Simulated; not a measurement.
# The substitutional impurity Pb_Li in LiF (Fm-3m) at charge 0, part 2 of 2

Aim: the structure, spin and electronic states of Pb_Li in LiF (Fm-3m) with charge 0. The model is a cell of 54 host atoms with 1 Li taken out and 1 Pb put in.

Plane-wave PAW DFT, PBEsol; relaxation and single points of a defect supercell.

So far: The structure; Geometry, PBEsol.

**3. Levels and charges at this geometry**

Level of this step: plane-wave PAW DFT, PBEsol; single point of a neutral defect supercell on the structure relaxed with PBEsol; PAW set soft_1.

The relaxed structure is kept and the sampling changed to a 2×2×2 shifted mesh. This run also reports how far each state near the gap is spread, and the spin density at the nuclei.

The sampling is now a 2×2×2 shifted mesh.

Contents of q0_M1.point/input.yaml:

```yaml
crystal:
  checkpoint: "../q0_M1.relax.run"
  host: checkpoint
basis:
  ecutwfc: 420
  xc_grid: 2
hamiltonian:
  xc: pbesol
  pseudopotentials: { kind: paw, paw: { folder: soft_1 }, xc_functional: pbe }
kpoints:
  mp_grid: { grid: [2, 2, 2], shift: [0.5, 0.5, 0.5] }
magnetization:
  spin_polarized: true
  initial_magnetization: 1
  spin_locking: { lock_magnetization: hard }
scf:
  occupations: { method: fermi_dirac, width: 0.01 }
  max_iter: 60
output:
  forces: true
  eigenvalues: true
  charged_corrections:
    epsilon: 2.09
    static_epsilon: 9.46
    defect_position: [0.666667, 0.666667, 0.333333]
  eigenstates: { localisation: true }
  populations: true
  efg: {}
checkpoint:
  read: "../q0_M1.relax.run"
  write: "../q0_M1.point.run"
  compress: false
  write_wavefunctions: false
  write_every: 100000
```

Run with:

```
$ dft run input.yaml --threads 4 --pin off --max-ram 7536MiB --backend cpu --events-out ev --progress --plain --runs-dir out
```

Numbers of over 12 decimals in the logs are rounded to 6 here.

Output:

```text
[...]
crystal.checkpoint: the structure is that of <dir>, a `relax` run, at its step 11: its result, under pbesol at a charge of 0 e; 54 atoms read, 0 with a starting moment; crystal.structure_sha256 for this input is
Pb: output.efg is read without spin–orbit coupling, which moves field gradients at and beside such atoms by some per cent and up to a factor of two; PAW files take it under magnetization.noncollinear and magnetization.spin_orbit
[...]
Crystal: 54 atoms, lattice volume = 434.138 Å³
Basis set: ecut = 420 eV, 8441 PW (Γ), exchange–correlation on 120×120×120 points (8 copies of the dense FFT grid, shifted against one another)
Bands: 195, of which v1, the nominal top of the filled ones, is band 141 counted from 1 (140 counted from 0)
Symmetry: 1 space group operations
[...]
k-points: 4 of 8 (time reversal used)
[...]
Stability of the state it starts from, as read at its close in the collinear treatment: not read negative (Ritz values of 1 − χ₀K, real part plus size of imaginary part, from 1.1 to 1.3, by its mixing steps under no symmetry); [...]
Starting moments: Σ|m| = 1 μB on 54 of 54 sites; this step starts from the density that it was given
[...]
iter 1 solved again at ethr=8.16e-7 eV; its pass at ethr=3.10e-3 eV (dr2=2.29e-3 eV) is discarded
[...]
SCF iter   7: F=-38722.457807 eV  HF=-38722.457807 eV  |F-HF|=4.80e-10  |Δ(HF+E_count)|=   3.01e-8  Δρ=4.46e-7 (↑4.46e-7 ↓4.32e-7)  dr2=2.30e-9  dr2_m=1.29e-10  M=1.000 μB ∫|m|=1.033 μB  ethr=3.56e-11  ⟨swp⟩=15.1  Hψ=8444  notcnv=0
SCF 1 converged in 7 iterations: F = -38722.457807 eV  dr2 = 2.30e-9
[...]
SCF converged after 7 iterations
[...]
Magnetization: 1.0000 μB (141.0000 up, 140.0000 down)
Absolute magnetization: 1.0355 μB (∫|ρ↑−ρ↓|, with the PAW one-centre terms)
[...]
Per-site moments (μB) at R_I (Å): [(0.000262643, 0.727569), (0.000933841, 0.792737), (0.000239184, 0.815382), [... 51 left out ...]
Free energy (F): -38722.457807 eV
[...]
Internal energy: -38722.457807 eV  (E = F + TS)
E sigma→0 (E₀):  -38722.457807 eV
Fermi energy:    9.014137 (↑ 9.225555, ↓ 6.762115) eV
[...]
--- Forces (eV/Å), atoms counted from 1 ---
  atom   1  Li    -0.00127011    -0.00367059    -0.00589873
  atom   2  F      0.00229242    -0.00122608     0.00328600
  [... 25 atoms left out ...]
  atom  28  F      0.01007777     0.00097961    -0.02402488
  [... 3 atoms left out ...]
  atom  32  F      0.01046805    -0.02571765     0.00253752
  atom  33  Li    -0.00299637     0.01182746     0.01030100
  atom  34  F      0.03374471    -0.00880065    -0.00795893
  [... 9 atoms left out ...]
  atom  44  F     -0.03228951     0.00736260     0.00741490
  atom  45  Li     0.00812582    -0.00232727     0.01146674
  atom  46  F     -0.00628966     0.02784213     0.00103097
  [... 2 atoms left out ...]
  atom  49  Li     0.00841032     0.01216095    -0.00176181
  atom  50  F     -0.00420383     0.00324109     0.02558332
  atom  51  Pb    -0.00313043    -0.00078428    -0.00540558
  [... 3 atoms left out ...]
  max |Σ_I F_I| component: 2.12e-6 eV/Å
--- PAW observables at the nuclei: V_zz in 10²¹ V/m², potentials from the cell's mean, atoms counted from 1 ---
  [... 54 lines on atoms farther from the defect left out ...]
  atom  28  F  V_zz =    -2.299955   η = 0.2785   by run symmetry: allowed
            electrostatic potential = -736.109223 V   contact ρ = 3116.376984 e/Å³   contact ρ_s (e/Å³): all electrons +0.656648, valence +0.731634
  [... 6 lines on atoms farther from the defect left out ...]
  atom  32  F  V_zz =    -2.299734   η = 0.2795   by run symmetry: allowed
[...]
atom  33  Li V_zz =    +0.053294   η = 0.7434   by run symmetry: allowed
[...]
atom  34  F  V_zz =    -2.295871   η = 0.3128   by run symmetry: allowed
[...]
atom  44  F  V_zz =    -2.268840   η = 0.2845   by run symmetry: allowed
[...]
atom  45  Li V_zz =    +0.054359   η = 0.6689   by run symmetry: allowed
[...]
atom  46  F  V_zz =    -2.327027   η = 0.3176   by run symmetry: allowed
[...]
atom  49  Li V_zz =    +0.054684   η = 0.6580   by run symmetry: allowed
[...]
atom  50  F  V_zz =    -2.341013   η = 0.3176   by run symmetry: allowed
[...]
atom  51  Pb V_zz =  -130.578932   η = 0.0006   by run symmetry: allowed
[...]
--- Band table (eV; the first three rows and the last of 8) ---
[...]
[... further k-points left out ...]
--- Löwdin populations: 54 sites ---
  site symbol       q [e]    m [muB]
     0     Li      2.2202     0.0006
     1      F      7.7207     0.0007
  [... 25 atoms left out ...]
    27      F      7.6567     0.0231
  [... 3 atoms left out ...]
    31      F      7.6565     0.0231
    32     Li      2.2286     0.0135
    33      F      7.6535     0.0220
  [... 9 atoms left out ...]
    43      F      7.6558     0.0226
    44     Li      2.2285     0.0132
    45      F      7.6538     0.0225
  [... 2 atoms left out ...]
    48     Li      2.2284     0.0132
    49      F      7.6540     0.0227
    50     Pb     13.5438     0.7000
  [... 3 atoms left out ...]
  spilling = 0.005855 (of n_electrons = 281.000000)
```

It took 61 s on 4 threads of Arm Neoverse V1, shared host; peak memory 2 GiB; 3.8 min of CPU time.

Under PBEsol at a 2×2×2 shifted mesh the largest force component on this structure is 0.03 eV/Å.

States next to the filling edge at the first k-point, on the run's own zero (eigenstates.tsv). The participation number counts the atoms that a state is spread over, of 54; bands count from 0.

| spin | band | energy (eV) | occupation | participation | largest share on | share |
| --- | --- | --- | --- | --- | --- | --- |
| down | 134 | 1.891 | 1.00 | 15.1 | F4 | 0.10 |
| down | 135 | 1.927 | 1.00 | 16.0 | F2 | 0.12 |
| down | 136 | 1.931 | 1.00 | 15.3 | F24 | 0.15 |
| down | 137 | 1.976 | 1.00 | 10.8 | F34 | 0.17 |
| down | 138 | 1.987 | 1.00 | 9.8 | F42 | 0.19 |
| down | 139 | 3.936 | 1.00 | 6.3 | Pb51 | 0.31 |
| down | 140 | 9.409 | 0.00 | 8.1 | Pb51 | 0.31 |
| down | 141 | 10.110 | 0.00 | 7.7 | Pb51 | 0.31 |
| down | 142 | 10.123 | 0.00 | 7.7 | Pb51 | 0.31 |
| down | 143 | 11.506 | 0.00 | 45.7 | F6 | 0.04 |
| down | 144 | 12.450 | 0.00 | 43.5 | F52 | 0.04 |
| up | 135 | 1.900 | 1.00 | 14.5 | F2 | 0.14 |
| up | 136 | 1.904 | 1.00 | 14.1 | F24 | 0.17 |
| up | 137 | 1.935 | 1.00 | 10.5 | F34 | 0.16 |
| up | 138 | 1.945 | 1.00 | 9.3 | F42 | 0.22 |
| up | 139 | 3.738 | 1.00 | 6.6 | Pb51 | 0.29 |
| up | 140 | 8.513 | 1.00 | 7.8 | Pb51 | 0.32 |
| up | 141 | 9.900 | 0.00 | 7.7 | Pb51 | 0.31 |
| up | 142 | 9.918 | 0.00 | 7.7 | Pb51 | 0.31 |
| up | 143 | 11.480 | 0.00 | 46.0 | F6 | 0.04 |
| up | 144 | 12.374 | 0.00 | 39.0 | F52 | 0.05 |
| up | 145 | 12.489 | 0.00 | 47.8 | F26 | 0.03 |

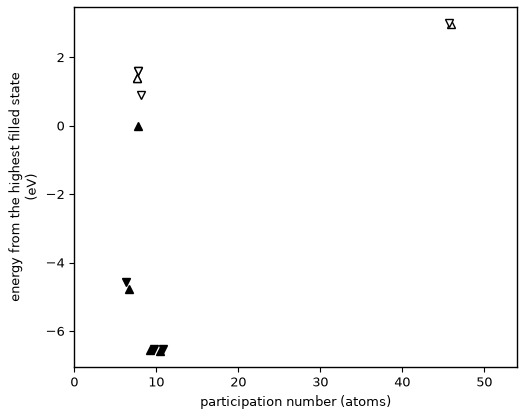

States next to the filling edge at the first k-point: energy against spread. Filled marks are occupied, open marks empty; triangles up and down are the spins.

Under PBEsol at the first k-point of a 2×2×2 shifted mesh, the highest filled state is spin up, spread over 8 of 54 atoms, and the lowest empty one, 0.90 eV above it, is spin down, spread over 8 of 54 atoms.

Löwdin populations of the atoms near the centre, and their excess over far atoms of the same element, which can also hold differences between inequivalent host sites (the log counts sites from 0):

```
atom  distance from the centre (Å)  electrons  excess
Pb51                          0.03     13.544       -
 F44                          2.33      7.656  -0.065
 F32                          2.34      7.656  -0.064
 F50                          2.35      7.654  -0.066
 F28                          2.35      7.657  -0.064
 F46                          2.35      7.654  -0.066
 F34                          2.36      7.654  -0.067
Li49                          2.90      2.228   0.009
```

The largest moments in the atoms' spheres: Pb51 0.10, F28 0.03, F32 0.03, F50 0.02, F44 0.02, F46 0.02 μB.

Isotropic hyperfine couplings from the contact spin densities (Fermi contact term with core polarisation, no dipolar part), the largest:

```csv
atom,isotope,distance from the centre (Å),contact spin density (e/Å³),A (MHz)
Pb51,207Pb,0.03,-11.0,-1548.8
F28,19F,2.35,0.657,409.4
F32,19F,2.34,0.652,406.8
F44,19F,2.33,0.633,394.9
F50,19F,2.35,0.616,384.3
F46,19F,2.35,0.611,380.9
F34,19F,2.36,0.593,369.8
F52,19F,3.48,0.401,250.3
F26,19F,3.47,0.348,216.9
Li15,7Li,2.92,0.0689,17.7
```

From the caveats of place-levels on the PBEsol run of this state at a 2×2×2 shifted mesh, each cut to its opening words:

- charge 0 (1 μB): its alignment with the host at atomic sites is doubtful: the cell is too small to show whether the defect's potential has decayed: take a larger one

**4. Summary of results**

```json
{
 "charge": "0",
 "total moment": "1.00 μB, locked in the input",
 "energy gained in the first finished relaxation of this state as set up": "7.81 eV, from the randomly displaced start",
 "largest displacement from the ideal sites": "0.41 Å",
 "neighbours of Pb51": "F 2.34, F 2.34, F 2.34, F 2.35, F 2.36, F 2.36 Å",
 "move of Pb51 off its site": "0.02 Å",
 "highest filled state at the first k-point": "spin up, spread over 8 of 54 atoms",
 "lowest empty state at the first k-point": "0.90 eV above it, spin down, spread over 8 of 54 atoms",
 "largest contact hyperfine coupling": "-1549 MHz (207Pb, Pb51)"
}
```

At charge 0 the cell relaxes by 7.81 eV from its start (a figure that depends in part on that start) in its first finished relaxation; after the last one (PBEsol) atoms stand up to 0.41 Å from the ideal sites; at the first k-point the highest filled state is spread over 8 of 54 atoms and the lowest empty one lies 0.90 eV above it. place-levels (PBEsol) holds charge 0 at 1 μB, and puts (+1/0) at 6.94 eV and (0/−1) at 7.56 eV above the valence top, with a gap of 9.06 eV. The energy fell by 7.807 eV from the randomly displaced start; against the sites as typed, F50 ends farthest off, by 0.41 Å, once the mean shift is taken out. Keep in mind: the images are only 8.5 Å apart; PBEsol makes the gap too small and tends to spread out bound carriers; spin–orbit coupling, which can matter with heavy atoms, is left out.

[Logs are printed without paths, hosts, clocks, repeated set-up lines and the standing remarks that a program may print on its own settings, such as how far it seeks lower states.]

[Hosts, paths, dates, database ids (printed as entryN), source tags and the programs' standing remarks are cut or masked in the printed files.]

[A defect's name tells the site on which it was built; relaxed atoms can leave that site.]

[For some hosts the program warned that the k-mesh of the response run may be too coarse for force constants and the static dielectric constant; such warnings are not shown here.]
